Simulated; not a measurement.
System: Sn₃Se, space group Pm-3m (No. 221).

Structure:
```xyz
4
Lattice="4.6596 0.0000 0.0000 0.0000 4.6596 0.0000 0.0000 0.0000 4.6596" Properties=species:S:1:pos:R:3 pbc="T T T"
Sn    0.0000    2.3298    2.3298
Sn    2.3298    0.0000    2.3298
Sn    2.3298    2.3298    0.0000
Se    0.0000    0.0000    0.0000
```

How it was computed, with an electronic-structure code: homogeneous strain of a crystal along one Voigt pattern with engineering shear, fractional coordinates fixed, by plane-wave density functional theory with PAW datasets, free energies less that of the undisturbed cell, pressure positive in compression; scalar-relativistic. Level: PBEsol, no spin polarisation.

- wave cutoff: 420 eV
- k mesh: 10×10×10
- occupations: Gaussian
- smearing width: 0.15 eV
- k shift: (0, 0, 0) (mesh steps)
- start: relaxed
- strain pattern: (0, 0, 0, 0, 1, 0) (xx yy zz yz xz xy with engineering shear)

What does the calculation give for the energy change, tensile stress summed over the strain pattern and pressure against strain? The strain takes the values −0.1500, −0.0750, 0.0000, 0.0375, 0.1125.

The energy change is 19.90 meV/atom at strain −0.1500 and 8.39 meV/atom at 0.1125; the lowest computed point is at strain 0.0000 (0.00 meV/atom), and no other minimum shows. The tensile stress summed over the strain pattern rises from −2.292 GPa at strain −0.1500 to 1.445 GPa at 0.1125, and changes sign near 0.000. The pressure goes from 0.973 GPa at strain −0.1500 to 0.470 GPa at 0.1125, not monotonically, with a low of −0.031 GPa at 0.0000.

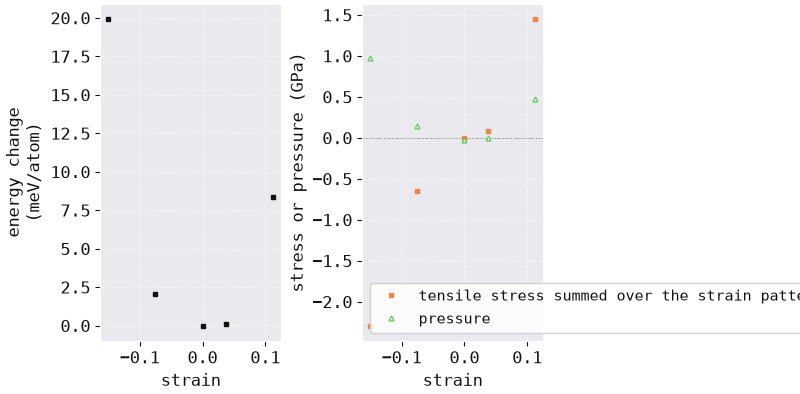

Run times: 5 of the runs behind this (PBEsol single point; inputs of 4 atoms) took 26 to 99 s of wall time each (median 72 s), on one thread of Intel Xeon at 2.5 GHz (Skylake/Cascade Lake). Launch command: `dft run input.yaml --threads 1 --pin off --max-ram 2560MiB --backend cpu --events-out ev --progress --plain --runs-dir out`. The hosts were shared, and the program was a development build.
